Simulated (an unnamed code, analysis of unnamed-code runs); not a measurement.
# Migration in LaScO3 (Pnma): V_O hop (3.0 Å), charge 0, part 3 of 4

Wanted: path and barrier of a jump of O in LaScO3 (Pnma) at charge 0. The case: V_O hop (3.0 Å), in a cell of 40 host atoms with 1 O taken out.

unnamed code; plane-wave PAW DFT, PBE; nudged elastic band between two relaxed defect structures.

So far: Starting point; Relaxation of the start point, charge 0; Relaxation of the end point, charge 0.

## (4) Nudged elastic band, charge 0

5 movable images are laid between the ends on straight lines. Each image feels the true force across the path and a spring force along it. The highest image is set to climb to the top of the path.

This step: plane-wave PAW DFT, PBE; nudged elastic band between two relaxed defect structures.

File q0.neb/input.yaml:

```yaml
crystal:
  lattice:
    - [0.0, 8.14383348, 5.69789441]
    - [5.83496955, 0.0, 5.69789441]
    - [5.83496955, 8.14383348, 0.0]
  atoms:
    - { symbol: La, position: [0.15956892, 0.86522034, 0.09018963] }
    - { symbol: La, position: [0.65925685, 0.35702694, 0.59051792] }
    - { symbol: La, position: [0.35293811, 0.15478987, 0.39161864] }
    - { symbol: La, position: [0.85812959, 0.64956454, 0.89684497] }
    - { symbol: La, position: [0.13743168, 0.3441174, 0.11232518] }
    - { symbol: La, position: [0.6381623, 0.85580679, 0.61161074] }
    - { symbol: La, position: [0.34864485, 0.63670618, 0.40867459] }
    - { symbol: La, position: [0.84110221, 0.14425574, 0.90111421] }
    - { symbol: Sc, position: [0.25002425, 0.74823364, 0.7521657] }
    - { symbol: Sc, position: [0.74849305, 0.24982278, 0.24845608] }
    - { symbol: Sc, position: [0.24328594, 0.24989942, 0.75078419] }
    - { symbol: Sc, position: [0.75151702, 0.75200358, 0.25091033] }
    - { symbol: Sc, position: [-0.00114127, 0.50468062, 0.49823578] }
    - { symbol: Sc, position: [0.49897367, -0.00578508, 0.00648587] }
    - { symbol: Sc, position: [0.00131183, -0.002975, 0.50127525] }
    - { symbol: Sc, position: [0.49760084, 0.50066703, -0.0002583] }
    - { symbol: O, position: [0.30164323, 0.59261413, 0.94812112] }
    - { symbol: O, position: [0.81422825, 0.09420461, 0.43552586] }
    - { symbol: O, position: [0.0919601, 0.30649459, 0.65829743] }
    - { symbol: O, position: [0.59146762, 0.80699195, 0.1577962] }
    - { symbol: O, position: [0.90780234, 0.69611283, 0.34196046] }
    - { symbol: O, position: [0.1938757, 0.90434348, 0.55667857] }
    - { symbol: O, position: [0.69307403, 0.40513632, 0.05588994] }
    - { symbol: O, position: [0.17607433, 0.52194888, 0.77510471] }
    - { symbol: O, position: [0.67061787, 0.03080947, 0.26889119] }
    - { symbol: O, position: [0.03012512, 0.17812938, 0.02825019] }
    - { symbol: O, position: [0.52587952, 0.67249012, 0.52636941] }
    - { symbol: O, position: [0.280977, 0.51607043, 0.28155528] }
    - { symbol: O, position: [0.76904775, 0.03283072, 0.77107549] }
    - { symbol: O, position: [0.02758978, 0.27404465, 0.42667743] }
    - { symbol: O, position: [0.52063381, 0.77466266, 0.92662943] }
    - { symbol: O, position: [0.3230937, 0.97213605, 0.72920126] }
    - { symbol: O, position: [0.82306226, 0.4785422, 0.22218089] }
    - { symbol: O, position: [0.47866273, 0.32315106, 0.48070829] }
    - { symbol: O, position: [0.96818386, 0.82881169, 0.9687976] }
    - { symbol: O, position: [0.22151423, 0.98676461, 0.21961775] }
    - { symbol: O, position: [0.72341075, 0.47496825, 0.72386272] }
    - { symbol: O, position: [0.47465896, 0.22337709, 0.07368109] }
    - { symbol: O, position: [0.98087419, 0.72058088, 0.57913474] }
basis:
  ecutwfc: 420
  xc_grid: 2
hamiltonian:
  xc: pbe
kpoints:
  mp_grid: { grid: [1, 1, 1] }
scf:
  occupations: { method: fixed }
  max_iter: 60
output:
  forces: true
neb:
  images: 5
  f_tol: 0.03
  climbing: true
  initial_path: linear
  max_iterations: 45
  order_check: false
  final_atoms:
    - { symbol: La, position: [0.15529594, 0.85587796, 0.09579371] }
    - { symbol: La, position: [0.65275733, 0.36085792, 0.59575487] }
[... 3 atom lines left out ...]
    - { symbol: La, position: [0.63864313, 0.85206008, 0.60555275] }
    - { symbol: La, position: [0.34105357, 0.64559704, 0.40557277] }
[... 2 atom lines left out ...]
    - { symbol: Sc, position: [0.7546987, 0.24736935, 0.24824019] }
    - { symbol: Sc, position: [0.24738575, 0.24489041, 0.75359263] }
[... 6 atom lines left out ...]
    - { symbol: O, position: [0.80951356, 0.09396596, 0.43946028] }
    - { symbol: O, position: [0.09477984, 0.30735679, 0.65549589] }
[... 4 atom lines left out ...]
    - { symbol: O, position: [0.18194187, 0.53055189, 0.75798553] }
[... 1 atom line left out ...]
    - { symbol: O, position: [0.02552836, 0.18116787, 0.02383484] }
    - { symbol: O, position: [0.52892569, 0.678041, 0.52859778] }
[... 4 atom lines left out ...]
    - { symbol: O, position: [0.32415293, 0.97361128, 0.72872687] }
[... 1 atom line left out ...]
    - { symbol: O, position: [0.40652494, 0.19246409, 0.8422028] }
[... 4 atom lines left out ...]
    - { symbol: O, position: [0.98088247, 0.72247196, 0.57538234] }
```

Launch:

```console
dft run input.yaml --threads 4 --pin off --max-ram 7536MiB --backend cpu --events-out ev --progress --plain --runs-dir out
```

Numbers of over 12 decimals in the logs are rounded to 6 here.

The log of the run:

```text
[...]
Warning: neb: disabling space-group detection — the band's intermediate images generally break the endpoint symmetry, so no spatial operation reduces the k-mesh or symmetrises the density, except that a semilocal band can use its path's symmetry ahead of [...]
[...]
parallel-image band execution: 4 concurrent image workers
NEB image 0
Crystal: 39 atoms, lattice volume = 541.517 Å³
Basis set: ecut = 420 eV, 10651 PW (Γ), exchange–correlation on 144×120×144 points (8 copies of the dense FFT grid, shifted against one another)
Bands: 196, of which v1, the nominal top of the filled ones, is band 157 counted from 1 (156 counted from 0)
Symmetry: 1 space group operations
k-points: 1
[...]
SCF iter   1: F=—  HF=-80214.726252 eV  |F-HF|=—  |Δ(HF+E_count)|=         —  Δρ=5.02e-3  dr2=2.56e-1  ethr=1.77e-3  ⟨swp⟩=4.0  Hψ=685  notcnv=0  defer=36
[...]
SCF iter   9: F=-80214.660082 eV  HF=-80214.660082 eV  |F-HF|=1.05e-9  |Δ(HF+E_count)|=   9.91e-8  Δρ=1.93e-6  dr2=2.56e-8  ethr=3.18e-11  ⟨swp⟩=6.0  Hψ=673  notcnv=0
SCF 1 converged in 9 iterations: F = -80214.660082 eV  dr2 = 2.56e-8
[...]
NSCF: frozen V_eff on 1 k-points
NEB image 6
SCF iter   1: F=—  HF=-80214.976112 eV  |F-HF|=—  |Δ(HF+E_count)|=         —  Δρ=5.00e-3  dr2=2.91e-1  ethr=1.77e-3  ⟨swp⟩=4.0  Hψ=686  notcnv=0  defer=36
[...]
SCF iter   9: F=-80214.902316 eV  HF=-80214.902316 eV  |F-HF|=4.67e-9  |Δ(HF+E_count)|=   1.44e-7  Δρ=2.26e-6  dr2=3.06e-8  ethr=3.18e-11  ⟨swp⟩=6.0  Hψ=670  notcnv=0
SCF 2 converged in 9 iterations: F = -80214.902316 eV  dr2 = 3.06e-8
[...]
NEB end point (image 0): max|allowed force component| = 3.750e-3 eV/Å (the criterion of neb.relax_end_points is 1.000e-2)
NEB end point (image 6): max|allowed force component| = 9.710e-3 eV/Å (the criterion of neb.relax_end_points is 1.000e-2)
NEB image 1
SCF iter   1: F=—  HF=-80213.958551 eV  |F-HF|=—  |Δ(HF+E_count)|=         —  Δρ=5.98e-3  dr2=6.30e-1  ethr=1.77e-3  ⟨swp⟩=4.0  Hψ=678  notcnv=0  defer=35
[...]
SCF iter   9: F=-80213.786385 eV  HF=-80213.786385 eV  |F-HF|=5.53e-10  |Δ(HF+E_count)|=   2.14e-7  Δρ=3.18e-6  dr2=7.08e-8  ethr=3.18e-11  ⟨swp⟩=4.0  Hψ=837  notcnv=0
SCF 3 converged in 9 iterations: F = -80213.786385 eV  dr2 = 7.08e-8
NEB image 2
SCF iter   1: F=—  HF=-80211.682761 eV  |F-HF|=—  |Δ(HF+E_count)|=         —  Δρ=7.51e-3  dr2=1.22e0  ethr=1.77e-3  ⟨swp⟩=5.0  Hψ=678  notcnv=0  defer=36
[...]
SCF iter  10: F=-80211.406883 eV  HF=-80211.406883 eV  |F-HF|=7.48e-9  |Δ(HF+E_count)|=   8.82e-8  Δρ=2.54e-6  dr2=3.88e-8  ethr=3.18e-11  ⟨swp⟩=6.0  Hψ=813  notcnv=0
SCF 4 converged in 10 iterations: F = -80211.406883 eV  dr2 = 3.88e-8
NEB image 3
SCF iter   1: F=—  HF=-80210.092569 eV  |F-HF|=—  |Δ(HF+E_count)|=         —  Δρ=7.13e-3  dr2=8.82e-1  ethr=1.77e-3  ⟨swp⟩=6.0  Hψ=682  notcnv=0  defer=37
[...]
SCF iter  10: F=-80209.868182 eV  HF=-80209.868182 eV  |F-HF|=1.46e-9  |Δ(HF+E_count)|=   2.46e-8  Δρ=2.34e-6  dr2=3.30e-8  ethr=3.18e-11  ⟨swp⟩=6.0  Hψ=657  notcnv=0
SCF 5 converged in 10 iterations: F = -80209.868182 eV  dr2 = 3.30e-8
NEB image 4
SCF iter   1: F=—  HF=-80211.582156 eV  |F-HF|=—  |Δ(HF+E_count)|=         —  Δρ=7.29e-3  dr2=1.09e0  ethr=1.77e-3  ⟨swp⟩=5.0  Hψ=679  notcnv=0  defer=36
[...]
SCF iter  10: F=-80211.328122 eV  HF=-80211.328122 eV  |F-HF|=5.52e-9  |Δ(HF+E_count)|=   8.16e-8  Δρ=2.10e-6  dr2=2.69e-8  ethr=3.18e-11  ⟨swp⟩=5.0  Hψ=672  notcnv=0
SCF 6 converged in 10 iterations: F = -80211.328122 eV  dr2 = 2.69e-8
NEB image 5
SCF iter   1: F=—  HF=-80214.021057 eV  |F-HF|=—  |Δ(HF+E_count)|=         —  Δρ=5.96e-3  dr2=6.19e-1  ethr=1.77e-3  ⟨swp⟩=4.0  Hψ=679  notcnv=0  defer=36
[...]
SCF iter   9: F=-80213.849038 eV  HF=-80213.849038 eV  |F-HF|=9.31e-10  |Δ(HF+E_count)|=   2.34e-7  Δρ=2.97e-6  dr2=5.96e-8  ethr=3.18e-11  ⟨swp⟩=6.0  Hψ=793  notcnv=0
SCF 7 converged in 9 iterations: F = -80213.849038 eV  dr2 = 5.96e-8
NEB iter   1: max|band force component| = 1.133e1 eV/Å  barrier→ = 4.7919 eV  barrier← = 5.0341 eV  Δτ_max = 0.2000 Å  (66 SCF iters)
NEB image 1
[...]
iter 1 solved again at ethr=1.41e-4 eV; its pass at ethr=3.10e-3 eV (dr2=4.43e-1 eV) is discarded
[...]
SCF iter   9: F=-80214.043477 eV  HF=-80214.043477 eV  |F-HF|=4.07e-8  |Δ(HF+E_count)|=   1.85e-7  Δρ=4.28e-6  dr2=8.98e-8  ethr=3.18e-11  ⟨swp⟩=5.0  Hψ=667  notcnv=0
SCF 8 converged in 9 iterations: F = -80214.043477 eV  dr2 = 8.98e-8
NEB image 2
[...]
SCF iter  10: F=-80212.554763 eV  HF=-80212.554763 eV  |F-HF|=1.70e-8  |Δ(HF+E_count)|=   2.17e-8  Δρ=2.86e-6  dr2=5.27e-8  ethr=3.18e-11  ⟨swp⟩=3.0  Hψ=799  notcnv=0
SCF 9 converged in 10 iterations: F = -80212.554763 eV  dr2 = 5.27e-8
NEB image 3
[...]
SCF iter  10: F=-80211.613665 eV  HF=-80211.613665 eV  |F-HF|=2.70e-8  |Δ(HF+E_count)|=   8.88e-8  Δρ=3.62e-6  dr2=6.71e-8  ethr=3.18e-11  ⟨swp⟩=5.0  Hψ=665  notcnv=0
SCF 10 converged in 10 iterations: F = -80211.613665 eV  dr2 = 6.71e-8
NEB image 4
[...]
SCF iter  10: F=-80212.541443 eV  HF=-80212.541443 eV  |F-HF|=5.43e-9  |Δ(HF+E_count)|=   1.89e-9  Δρ=3.40e-6  dr2=5.87e-8  ethr=3.18e-11  ⟨swp⟩=3.0  Hψ=793  notcnv=0
SCF 11 converged in 10 iterations: F = -80212.541443 eV  dr2 = 5.87e-8
NEB image 5
[...]
SCF iter  10: F=-80214.095685 eV  HF=-80214.095685 eV  |F-HF|=6.69e-10  |Δ(HF+E_count)|=   1.33e-8  Δρ=2.19e-6  dr2=2.44e-8  ethr=3.18e-11  ⟨swp⟩=4.0  Hψ=554  notcnv=0
SCF 12 converged in 10 iterations: F = -80214.095685 eV  dr2 = 2.44e-8
NEB iter   2: max|band force component| = 4.213e0 eV/Å  barrier→ = 3.0464 eV  barrier← = 3.2887 eV  Δτ_max = 0.1690 Å  (49 SCF iters)
NEB image 1
[...]
SCF iter   9: F=-80214.249201 eV  HF=-80214.249201 eV  |F-HF|=6.80e-9  |Δ(HF+E_count)|=   7.27e-8  Δρ=1.43e-6  dr2=1.09e-8  ethr=3.18e-11  ⟨swp⟩=5.0  Hψ=654  notcnv=0
SCF 13 converged in 9 iterations: F = -80214.249201 eV  dr2 = 1.09e-8
NEB image 2
[...]
SCF iter   9: F=-80213.030640 eV  HF=-80213.030640 eV  |F-HF|=3.46e-8  |Δ(HF+E_count)|=   2.63e-7  Δρ=4.31e-6  dr2=9.59e-8  ethr=3.18e-11  ⟨swp⟩=5.0  Hψ=670  notcnv=0
SCF 14 converged in 9 iterations: F = -80213.030640 eV  dr2 = 9.59e-8
NEB image 3
[...]
NEB iter  13: max|band force component| = 4.474e-2 eV/Å  barrier→ = 1.8044 eV  barrier← = 2.0466 eV  CI = image 3  Δτ_max = 0.0110 Å  (32 SCF iters)
NEB iter  14: max|band force component| = 3.839e-2 eV/Å  barrier→ = 1.8030 eV  barrier← = 2.0453 eV  CI = image 3  Δτ_max = 0.0110 Å  (29 SCF iters)
NEB iter  15: max|band force component| = 3.603e-2 eV/Å  barrier→ = 1.8018 eV  barrier← = 2.0440 eV  CI = image 3  Δτ_max = 0.0110 Å  (30 SCF iters)
NEB iter  16: max|band force component| = 2.920e-2 eV/Å  barrier→ = 1.8006 eV  barrier← = 2.0429 eV  CI = image 3  Δτ_max = 0.0110 Å  (29 SCF iters)
NEB iter  17: max|band force component| = 4.591e-2 eV/Å  barrier→ = 1.7995 eV  barrier← = 2.0418 eV  CI = image 3  Δτ_max = 0.0220 Å  (6 SCF iters)
NEB iter  18: max|band force component| = 4.195e-2 eV/Å  barrier→ = 1.7976 eV  barrier← = 2.0398 eV  CI = image 3  Δτ_max = 0.0220 Å  (33 SCF iters)
NEB iter  19: max|band force component| = 4.472e-2 eV/Å  barrier→ = 1.7962 eV  barrier← = 2.0385 eV  CI = image 3  Δτ_max = 0.0110 Å  (34 SCF iters)
NEB iter  20: max|band force component| = 2.916e-2 eV/Å  barrier→ = 1.7953 eV  barrier← = 2.0376 eV  CI = image 3  Δτ_max = 0.0096 Å  (30 SCF iters)
NEB iter  21: max|band force component| = 3.252e-2 eV/Å  barrier→ = 1.7948 eV  barrier← = 2.0370 eV  CI = image 3  Δτ_max = 0.0110 Å  (6 SCF iters)
NEB image 1
[...]
SCF iter   5: F=-80214.359571 eV  HF=-80214.359571 eV  |F-HF|=5.54e-9  |Δ(HF+E_count)|=   1.76e-7  Δρ=2.90e-6  dr2=3.82e-8  ethr=3.18e-11  ⟨swp⟩=3.0  Hψ=795  notcnv=0
SCF 100 converged in 5 iterations: F = -80214.359571 eV  dr2 = 3.82e-8
NEB image 2
[...]
SCF iter   6: F=-80213.596717 eV  HF=-80213.596717 eV  |F-HF|=4.81e-8  |Δ(HF+E_count)|=   7.72e-8  Δρ=3.86e-6  dr2=7.00e-8  ethr=3.18e-11  ⟨swp⟩=5.0  Hψ=648  notcnv=0
SCF 101 converged in 6 iterations: F = -80213.596717 eV  dr2 = 7.00e-8
NEB image 3
[...]
SCF iter   6: F=-80212.865570 eV  HF=-80212.865570 eV  |F-HF|=8.40e-9  |Δ(HF+E_count)|=   2.22e-8  Δρ=2.13e-6  dr2=2.34e-8  ethr=3.18e-11  ⟨swp⟩=4.0  Hψ=647  notcnv=0
SCF 102 converged in 6 iterations: F = -80212.865570 eV  dr2 = 2.34e-8
NEB image 4
[...]
SCF iter   7: F=-80213.579177 eV  HF=-80213.579177 eV  |F-HF|=2.92e-9  |Δ(HF+E_count)|=   5.91e-9  Δρ=1.22e-6  dr2=7.76e-9  ethr=3.18e-11  ⟨swp⟩=4.0  Hψ=546  notcnv=0
SCF 103 converged in 7 iterations: F = -80213.579177 eV  dr2 = 7.76e-9
NEB image 5
[...]
SCF iter   5: F=-80214.590079 eV  HF=-80214.590079 eV  |F-HF|=2.42e-9  |Δ(HF+E_count)|=   1.72e-7  Δρ=3.72e-6  dr2=6.54e-8  ethr=3.18e-11  ⟨swp⟩=3.0  Hψ=793  notcnv=0
SCF 104 converged in 5 iterations: F = -80214.590079 eV  dr2 = 6.54e-8
NEB image 1
[...]
NEB image 2
[...]
NEB image 4
[...]
NEB image 5
[...]
NEB image 3
[...]
the band table was solved once a step of the walk had ended and its energy, with any forces and stress, was formed, with the checks that follow a solve (978 applications of the Hamiltonian). They found nothing against the state; [...]
NEB iter  22: max|band force component| = 2.847e-2 eV/Å  barrier→ = 1.7945 eV  barrier← = 2.0367 eV  CI = image 3  Δτ_max = 0.0000 Å  (29 SCF iters)
SCF converged after 6 iterations
Free energy (F): -80212.865570 eV
[...]
Internal energy: -80212.865570 eV  (E = F + TS)
E sigma→0 (E₀):  -80212.865570 eV
Fermi energy:    12.703209 eV
[...]
--- Forces (eV/Å), atoms counted from 1 ---
  atom   1  La     0.00296870    -0.00061936     0.00136676
  atom   2  La    -0.00018239    -0.00747009     0.00386316
  [... 3 atoms left out ...]
  atom   6  La     0.00115269    -0.00257903     0.00378906
  atom   7  La     0.00032881    -0.00282487     0.00137943
  [... 2 atoms left out ...]
  atom  10  Sc    -0.00094238     0.00181215     0.00171747
  atom  11  Sc     0.00043337    -0.00023760     0.00085796
  [... 6 atoms left out ...]
  atom  18  O     -0.00162152     0.00193954    -0.00095316
  [... 5 atoms left out ...]
  atom  24  O     -0.00196280     0.00273475    -0.00147947
  [... 1 atom left out ...]
  atom  26  O     -0.00099679    -0.00292167    -0.00172918
  [... 5 atoms left out ...]
  atom  32  O      0.00004098     0.00005439    -0.00140860
  [... 1 atom left out ...]
  atom  34  O     -0.00078595     0.00179828    -0.00144291
  [... 5 atoms left out ...]
  max |Σ_I F_I| component: 4.92e-5 eV/Å
--- Band table (eV) ---
[...]
this run last wrote the band of iteration 22 to <dir>; this run last wrote the band within `neb.f_tol` of iteration 20 to <dir>
--- NEB band (7 images, 22 band iterations, 754 SCF iterations) ---
  forward barrier  = 1.794512 eV
  backward barrier = 2.036746 eV
  climbing image's point = of an order that was not read
  energies are F+E_penalty+E_count in eV, relative to image 0
  image     s (Å)  Δ vs image 0  max|band force component| (eV/Å)
      0    0.0000      0.000000                                 —
      1    0.6625      0.300511                          1.203e-2
      2    1.3250      1.063365                          2.341e-2
  *   3    1.9869      1.794512                          8.509e-3
      4    2.6468      1.080905                          2.847e-2
      5    3.3049      0.070003                          7.448e-3
      6    3.9629     -0.242234                                 —
  climbing-image geometry (image 3):
  cell:  # Å, volume = 541.5167 Å³
    - [0.0, 8.14383348, 5.69789441]
    - [5.83496955, 0.0, 5.69789441]
    - [5.83496955, 8.14383348, 0.0]
  atoms:
    - { symbol: La, position: [0.147974, 0.869934, 0.101404] }
    - { symbol: La, position: [0.678068, 0.375809, 0.574066] }
    - { symbol: La, position: [0.344262, 0.161458, 0.384571] }
    - { symbol: La, position: [0.860963, 0.649430, 0.896117] }
    - { symbol: La, position: [0.136976, 0.352284, 0.108932] }
    - { symbol: La, position: [0.630349, 0.880578, 0.606782] }
    - { symbol: La, position: [0.339492, 0.657392, 0.405364] }
    - { symbol: La, position: [0.853757, 0.149644, 0.886963] }
    - { symbol: Sc, position: [0.249452, 0.748894, 0.754201] }
    - { symbol: Sc, position: [0.759334, 0.243766, 0.239539] }
    - { symbol: Sc, position: [0.253891, 0.246070, 0.745612] }
    - { symbol: Sc, position: [0.746133, 0.760058, 0.252291] }
    - { symbol: Sc, position: [-0.001922, 0.512711, 0.501205] }
    - { symbol: Sc, position: [0.502730, -0.006669, 0.004162] }
    - { symbol: Sc, position: [-0.000170, -0.001025, 0.498314] }
    - { symbol: Sc, position: [0.497299, 0.507713, -0.002256] }
    - { symbol: O, position: [0.294219, 0.596076, 0.954228] }
    - { symbol: O, position: [0.864424, 0.071859, 0.390114] }
    - { symbol: O, position: [0.094799, 0.306770, 0.650453] }
    - { symbol: O, position: [0.591663, 0.810511, 0.156432] }
    - { symbol: O, position: [0.894700, 0.692965, 0.353949] }
    - { symbol: O, position: [0.182409, 0.910474, 0.568364] }
    - { symbol: O, position: [0.684700, 0.404485, 0.063547] }
    - { symbol: O, position: [0.171223, 0.521459, 0.781682] }
    - { symbol: O, position: [0.651341, 0.031366, 0.296185] }
    - { symbol: O, position: [0.017042, 0.185107, 0.022253] }
    - { symbol: O, position: [0.515730, 0.677037, 0.527232] }
    - { symbol: O, position: [0.279607, 0.517417, 0.283331] }
    - { symbol: O, position: [0.771193, 0.027058, 0.770452] }
    - { symbol: O, position: [0.028160, 0.276577, 0.420154] }
    - { symbol: O, position: [0.512521, 0.783826, 0.922549] }
    - { symbol: O, position: [0.304692, 0.968583, 0.748975] }
    - { symbol: O, position: [0.811051, 0.475384, 0.241933] }
    - { symbol: O, position: [0.511252, 0.200796, 0.633535] }
    - { symbol: O, position: [0.958973, 0.827386, 0.976581] }
    - { symbol: O, position: [0.239581, 0.951759, 0.233219] }
    - { symbol: O, position: [0.730029, 0.464214, 0.734343] }
    - { symbol: O, position: [0.455540, 0.233327, 0.067825] }
    - { symbol: O, position: [0.983041, 0.717586, 0.582920] }
```

Elapsed: 11 min, on 4 threads of Arm Neoverse N1, shared host; peak memory 2.2 GiB; 28 min of CPU time.

The path, image by image:

```tsv
image	path (Å)	energy (eV)	O34: x, y, z (Å)
0	0.000	0.0000	4.690, 7.813, 4.569
1	0.663	0.3005	4.668, 8.224, 4.504
2	1.325	1.0634	4.658, 8.768, 4.308
3	1.987	1.7945	4.868, 9.323, 4.057
4	2.647	1.0809	5.197, 9.767, 3.769
5	3.305	0.0700	5.626, 10.083, 3.518
6	3.963	-0.2422	6.037, 10.169, 3.413
```

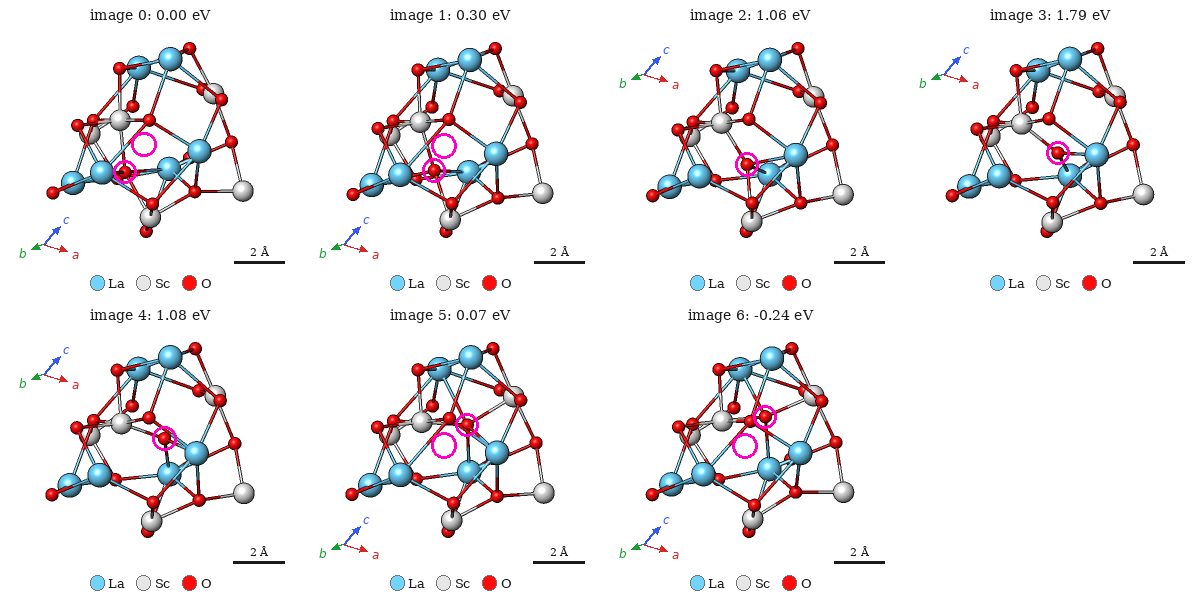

Images along the path; O34 is ringed. A ring with no atom in it marks the middle of the ideal hop.

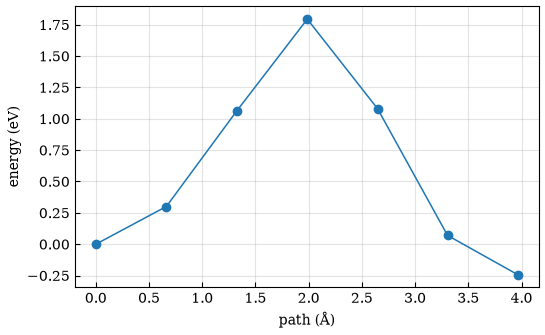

Energy along the path.

This step gave:

- free energy: -80212.8656 eV
- barrier forward: 1.795 eV
- barrier backward: 2.037 eV
- end less start: -0.2422 eV
- hop length: 2.950 Å

Track of the atom that was set to move:

```tsv
image	x (Å)	y (Å)	z (Å)	nearest neighbour	distance (Å)
0	4.69	7.813	4.569	Sc	2.119
1	4.668	8.224	4.504	Sc	2.049
2	4.658	8.768	4.308	Sc	1.981
3	4.868	9.323	4.057	Sc	1.924
4	5.197	9.767	3.769	Sc	1.961
5	5.626	10.08	3.518	Sc	2.057
6	6.037	10.17	3.413	Sc	2.118
```

The band met its tolerance of 0.03 eV/Å after 22 iterations, with image 3 on top (the start counts as 0). O34, which moves farthest between the ends, has 2 Sc at 2.12 Å and 1 La at 2.41 Å nearest at the start and 1 Sc at 1.92 Å at the top.

(Continued in part 4 of 4.)

[Logs are printed without paths, hosts, clocks, repeated set-up lines and the standing remarks that a program may print on its own settings, such as how far it seeks lower states.]

[Hosts, paths, dates, database ids (printed as entryN), source tags and the programs' standing remarks are cut or masked in the printed files.]
